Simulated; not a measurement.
# Which axis? Three views of Sr₂GaSbO₆

Sr₂GaSbO₆ (space group I4/m, No. 87), with a = 5.589 Å and c = 8.107 Å. The picture shows the structure after relaxing cell and atoms with PBE.

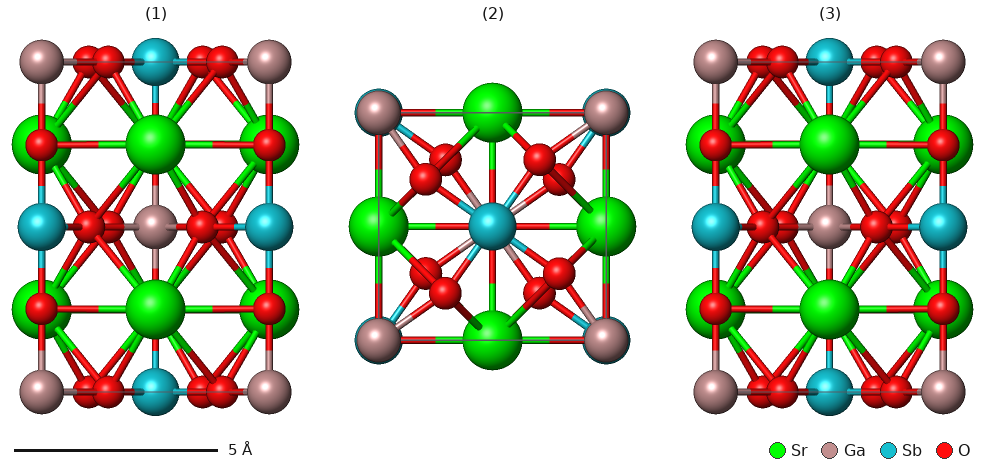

## Questions

1. Which panel looks down c?

## Answers

1. Panel (2). Down c the outline of a tetragonal cell is a square, 5.59 Å on a side. The other two show rectangles of 5.59 by 8.11 Å.

Atoms that lie behind one another merge in such a view: the 45 balls drawn show at 27 places down a, 27 places down b and 17 places down c.

Measured cost: 12 s on 8 threads of Arm Neoverse V2, shared host (cell relaxation, PBE, Sr2GaSbO6, 10 atoms, k-mesh 6×6×6, cutoff 420 eV).
